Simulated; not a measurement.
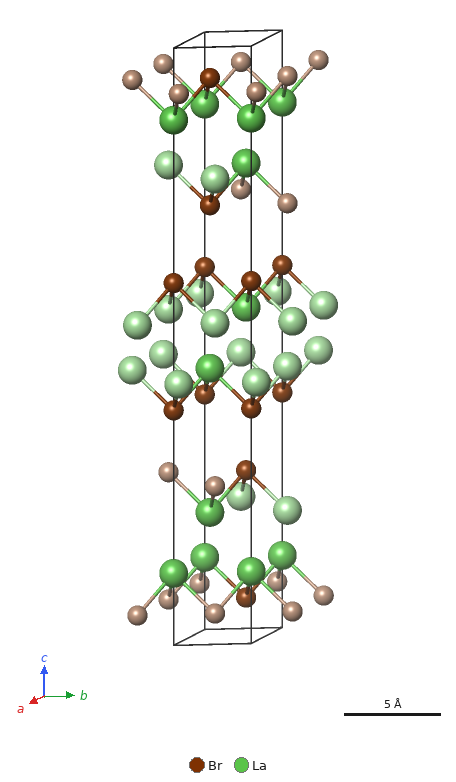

Fig. 1: The structure as given in the input (ball-and-stick view of the cell 3 times as large as that of the calculation, set on its symmetry axes, seen slightly off an axis; neighbours outside the cell are drawn fainter). Near neighbours in the crystal (not all of them lie inside the picture): Br has 3 La at 3.07 Å; La has 3 Br at 3.07 Å.

**Single-point calculation, with input and output: LaBr**

The run: single-point calculation of LaBr (R-3m, 4 atoms in the cell). Method and program: DFT, PBEsol, plane waves, PAW, no spin polarisation.

The structure derives from a Materials Project entry.

## The input
```yaml
crystal:
  lattice:
    - [2.054806452086, 1.186343058261, 10.75120356368]
    - [-2.054806452086, 1.186343058261, 10.75120356368]
    - [-4.475650967095e-34, -2.372686116472, 10.75120356369]
  atoms:
    - { symbol: Br, position: [0.6065316205804, 0.6065316205804, 0.6065316205804] }
    - { symbol: Br, position: [0.3934683794196, 0.3934683794196, 0.3934683794196] }
    - { symbol: La, position: [0.879328428922, 0.879328428922, 0.879328428922] }
    - { symbol: La, position: [0.120671571078, 0.120671571078, 0.120671571078] }
basis:
  ecutwfc: 420
  ecutrho_ratio: 4
  xc_grid: 1
kpoints:
  mp_grid: { grid: [6, 6, 6] }
hamiltonian:
  xc: pbesol
scf:
  occupations: { method: methfessel_paxton, width: 0.2 }
output:
  forces: true
  stress: true
  write_density: true
  write_potential: true
  elf: true
  volumetric_format: npy
```

Hardware: 4 threads of Arm Neoverse V1, 24 GiB of memory available, shared host.

Command:
```bash
dft run input.yaml --threads 4 --pin off --max-ram 6144MiB --backend cpu --events-out ev --progress --plain --runs-dir out
```

## Log
```
basis.fft_grid_basis auto: the FFT boxes are laid along the combinations [[1, -1, 0], [0, 1, 0], [0, -1, 1]] of the cell's own vectors, 4.110, 11.010 and 4.110 Å long. The dense box has 30×75×30 points. Along the cell's own vectors, as sized, it would have 75×75×75, 6.25 times as many. Of the 12 symmetry operations that the crystal satisfies within crystal.symmetry.tolerance (time reversal apart; of a slab, those that keep its plane) the dense box along the cell's own vectors carries 12, and the one as laid loses 8 of those. basis.fft_grid_basis: typed keeps the cell's own vectors: state it where this run's energies or levels are differenced outside the engine with another run's, or held beside a run that keeps those vectors. Those combinations have planes normal to reciprocal vector 3, as the cell's own vectors have. Each planar average written beside output.write_density, output.write_potential has a row for each plane of the box: 30. The volumetric files lie along those combinations, not along the cell's own vectors: a cube or XSF file states them, and fields.json those of NumPy files.
Engine: dft, aarch64-unknown-linux-gnu
Pseudopotentials: kind: paw
Pseudopotential: Br, paw, valence charge 7, recommended cutoff 420 eV (normal), Br.paw
Pseudopotential: La, paw, valence charge 11, recommended cutoff 420 eV (normal), La.paw
Functional definition: PBEsol
  exchange = pbesol_x
  correlation = pbesol_c
Crystal: 4 atoms, lattice volume = 157.250 Å³
Basis set: ecut = 420 eV, 3023 PW (Γ), FFT grids on a1−a2, a2, −a2+a3
Bands: 22, of which v1, the nominal top of the filled ones, is band 18 counted from 1 (17 counted from 0)
Symmetry: 12 space group operations
Space group: R-3m (ITA 166), of the structure as read, at distance tolerance 5.4e-5 Å
k-points: 32 of 216
Non-local potential: Br, projectors of the file, l = 0: 2, l = 1: 2, l = 2: 2
Non-local potential: La, projectors of the file, l = 0: 3, l = 1: 2, l = 2: 2, l = 3: 3
PAW form: soft (Blöchl's): semilocal exchange-correlation on the pseudo side does not see the compensation charge
PAW frozen core: Br, regenerated for the run's functional, and the local potential with it (the file was generated under x = pbe(κ = 0.804, μ = 0.2195149727645171), c = pbe(β = 0.06672455060314922))
PAW frozen core: La, regenerated for the run's functional, and the local potential with it (the file was generated under x = pbe(κ = 0.804, μ = 0.2195149727645171), c = pbe(β = 0.06672455060314922))
PAW one-centre angular grid: Br, 110 points (default); XC on 64 Gauss nodes
PAW one-centre angular grid: La, 590 points (default); XC on 64 Gauss nodes
Initial density: superposition of atomic densities (neutral atoms: chi_scale 0, normalization atom), corrected by the library's trained network
Initial wavefunctions: pseudopotential atomic-orbital guess
Functional: x = pbesol(κ = 0.804, μ = 0.12345679012345678), c = pbesol(β = 0.046)
SCF iter   1: F=—  HF=-17800.149693 eV  |F-HF|=—  |Δ(HF+E_count)|=         —  Δρ=4.60e-3  dr2=1.88e-2  ethr=1.77e-3  ⟨swp⟩=6.5  Hψ=3526  notcnv=0
preconditioner: auto → LDOS  [metal: Δε(μ)=0.003 eV  Ē_g=10.829 eV  σ=0.200 eV  W_gap=0.01  n_scr=30 (ndim 8)  ℏωp=16.8 eV  f_vac=0.101  D(μ)=9.20/eV (n_scr^D=88)  β→1.0]
SCF iter   2: F=—  HF=-17800.154334 eV  |F-HF|=—  |Δ(HF+E_count)|=   4.64e-3  S|Δr|=    0.00e0  Δρ=9.24e-4  dr2=3.36e-3  ethr=5.22e-5  ⟨swp⟩=2.5  Hψ=1549  notcnv=0
SCF iter   3: F=—  HF=-17800.154299 eV  |F-HF|=—  |Δ(HF+E_count)|=   3.51e-5  S|Δr|=    0.00e0  Δρ=5.15e-4  dr2=8.82e-4  ethr=9.32e-6  ⟨swp⟩=2.1  Hψ=1026  notcnv=0
SCF iter   4: F=—  HF=-17800.154110 eV  |F-HF|=—  |Δ(HF+E_count)|=   1.89e-4  S|Δr|=    0.00e0  Δρ=2.48e-4  dr2=3.38e-4  ethr=2.45e-6  ⟨swp⟩=2.0  Hψ=1041  notcnv=0
SCF iter   5: F=—  HF=-17800.154069 eV  |F-HF|=—  |Δ(HF+E_count)|=   4.13e-5  S|Δr|=    0.00e0  Δρ=1.27e-4  dr2=8.30e-5  ethr=9.39e-7  ⟨swp⟩=2.0  Hψ=848  notcnv=0
SCF iter   6: F=—  HF=-17800.154057 eV  |F-HF|=—  |Δ(HF+E_count)|=   1.11e-5  S|Δr|=    0.00e0  Δρ=2.86e-5  dr2=4.49e-6  ethr=2.31e-7  ⟨swp⟩=2.1  Hψ=975  notcnv=0
SCF iter   7: F=—  HF=-17800.154057 eV  |F-HF|=—  |Δ(HF+E_count)|=   4.05e-7  S|Δr|=    0.00e0  Δρ=8.52e-6  dr2=3.02e-7  ethr=1.25e-8  ⟨swp⟩=2.2  Hψ=1129  notcnv=0
SCF iter   8: F=-17800.154057 eV  HF=-17800.154057 eV  |F-HF|=5.04e-9  |Δ(HF+E_count)|=   1.01e-8  S|Δr|=    0.00e0  Δρ=2.59e-6  dr2=1.48e-8  ethr=2.78e-10  ⟨swp⟩=17.6  Hψ=6646  notcnv=0
SCF 1 converged in 8 iterations: F = -17800.154057 eV  dr2 = 1.48e-8
  greatest PAW one-centre occupation: 0.973 electrons in one spin orbital (limit 2), on the La atom at site 3 (counted from 0), in its partial waves of l = 0
```

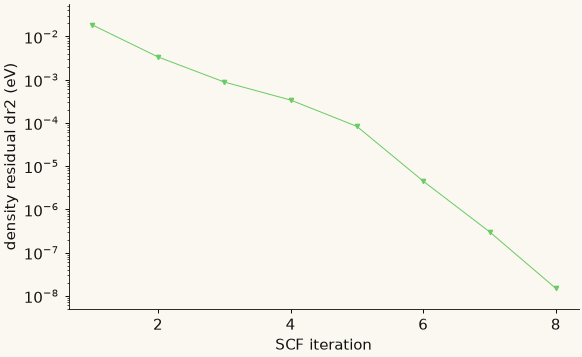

Fig. 2: Convergence of the self-consistent field: density residual dr2 against the SCF iteration. The residual falls at every step.

```
SCF converged after 8 iterations
Stability not checked: this state was not tested for a lower state beside it, because cold or Methfessel-Paxton smearing, or corrected tetrahedra, fill the levels in a way that the test cannot read (fill_not_monotonic; see scf.lower_state_search)
Free energy (F): -17800.154057 eV
Harris-Foulkes:  -17800.154057 eV  (|F-HF|=5.04e-9)
Internal energy: -17800.107655 eV  (E = F + TS)
E sigma→0 (E₀):  -17800.142457 eV
Entropy (-TS):   -0.046402 eV (-11.600 meV/atom)
Fermi energy:    6.530114 eV
--- Per-component energies (eV) ---
  E_band       = -215.468575
  E_kinetic    = 647.378187
  E_local      = -1687.868924  (includes V_loc(G=0)·N_el)
  E_nonlocal   = 335.526387
  E_hartree    = 571.088491
  E_xc         = -797.151515
  E_vxc        = -498.654566  (∫ρ·V_xc dr)
  E_paw        = -15063.544525  (= ΣΔE_a)
  E_vpaw       = -154.025040  (= ΣTr[D̂ρ^β])
  E_aug_tail   = -0.000001  (compensation charges beyond the density's cutoff)
  E_ewald      = -1806.059315
  E_core_change = 0.523560  (= ΣΔE_core)
  E_smearing   = -0.046402  (= −TS)
  E_closure    = -0.000000  (closes the sum)
  Σ components = -17800.154057   (vs F -17800.154057, Δ=0.00e0)
--- Forces (eV/Å), atoms counted from 1 ---
  atom   1  Br     0.00000000    -0.00000000    -0.23337813
  atom   2  Br     0.00000000     0.00000000     0.23337813
  atom   3  La     0.00000000     0.00000000     0.13040397
  atom   4  La     0.00000000    -0.00000000    -0.13040397
  max |Σ_I F_I| component: 0.00e0 eV/Å
--- Stress (GPa, compression-positive) ---
       -1.707821       0.000000      -0.000000
        0.000000      -1.707821       0.000000
       -0.000000       0.000000      -1.393931
  P = ⅓ Tr σ = -1.6032 GPa (-16.032 kbar)
--- Band table (eV; the first three rows and the last of 32) ---
  k-point 0: bands = ["-26.6953", "-26.6171", "-11.0018", "-10.6374", "-10.1337", "-10.1337", "-10.0342", "-10.0342", "-9.0615", "-8.8404", "1.6771", "2.1902", "2.8821", "2.8821", "2.9375", "2.9375", "5.2992", "5.9975", "7.6029", "7.6029", "7.6042", "7.7029"]
  k-point 1: bands = ["-26.6794", "-26.6104", "-10.9071", "-10.6953", "-10.2824", "-10.1738", "-10.1343", "-10.0551", "-8.9810", "-8.8721", "1.8628", "2.2853", "2.4668", "2.5845", "2.8331", "2.8798", "5.6512", "6.0666", "6.9113", "7.6265", "7.6487", "7.7083"]
  k-point 2: bands = ["-26.6448", "-26.5996", "-10.8797", "-10.7059", "-10.5761", "-10.2488", "-10.1472", "-10.1003", "-8.9841", "-8.8928", "1.8188", "1.9105", "2.2781", "2.4075", "2.7285", "2.7521", "5.8153", "6.2804", "6.6067", "7.3196", "7.7013", "7.7485"]
  k-point 31: bands = ["-26.6953", "-26.6171", "-10.9962", "-10.6469", "-10.1337", "-10.1337", "-10.0342", "-10.0342", "-9.0278", "-8.8705", "1.8150", "2.0160", "2.9048", "2.9048", "2.9141", "2.9141", "5.5048", "5.8490", "7.6034", "7.6034", "7.6143", "7.7042"]
```

## File rho_z.tsv
```
# z_ang	rho[e/angstrom^3]
# format = dft-planar-average/11
# lattice	2.054806452	1.186343058	10.751203564
# lattice	-2.054806452	1.186343058	10.751203564
# lattice	-0.000000000	-2.372686116	10.751203564
# sites	4
# site	35	-0.000000000	0.000000000	19.562834762
# site	35	-0.000000000	0.000000000	12.690775929
# site	57	-0.000000000	0.000000000	28.361516816
# site	57	-0.000000000	0.000000000	3.892093875
0.000000	2.555288e-1
0.366997	2.530641e-1
0.733994	2.468289e-1
1.100991	2.396595e-1
1.467987	2.345278e-1
1.834984	2.329293e-1
2.201981	2.339823e-1
2.568978	2.348064e-1
2.935975	2.323676e-1
3.302972	2.258544e-1
3.669968	2.175642e-1
4.036965	2.112424e-1
4.403962	2.093153e-1
4.770959	2.113583e-1
5.137956	2.146650e-1
5.504953	2.162022e-1
5.871950	2.146650e-1
6.238946	2.113583e-1
6.605943	2.093153e-1
6.972940	2.112424e-1
7.339937	2.175642e-1
7.706934	2.258544e-1
8.073931	2.323676e-1
8.440927	2.348064e-1
8.807924	2.339823e-1
9.174921	2.329293e-1
9.541918	2.345278e-1
9.908915	2.396595e-1
10.275912	2.468289e-1
10.642909	2.530641e-1
```

## Results in brief

| quantity | value |
| --- | --- |
| outcome | converged |
| space group (tolerance 0.01 Å) | R-3m (166) |
| electrons treated | 36 |
| free energy | −17800.1541 eV |
| Fermi energy | 6.530 eV |
| pressure | −1.60 GPa |
| largest force (length of the vector) | 0.233 eV/Å |
| wall time | 2.9 s (CPU time 11 s) |
| peak memory | 0.49 GiB |

## Notes

Settings chosen away from the usual ones: hamiltonian.xc = "pbesol", basis.xc_grid = 1, scf.occupations.method = "methfessel_paxton", scf.occupations.width = 0.2. These settings are looser than, or depart from, a standard set-up, so the numbers are not reference values for this system.
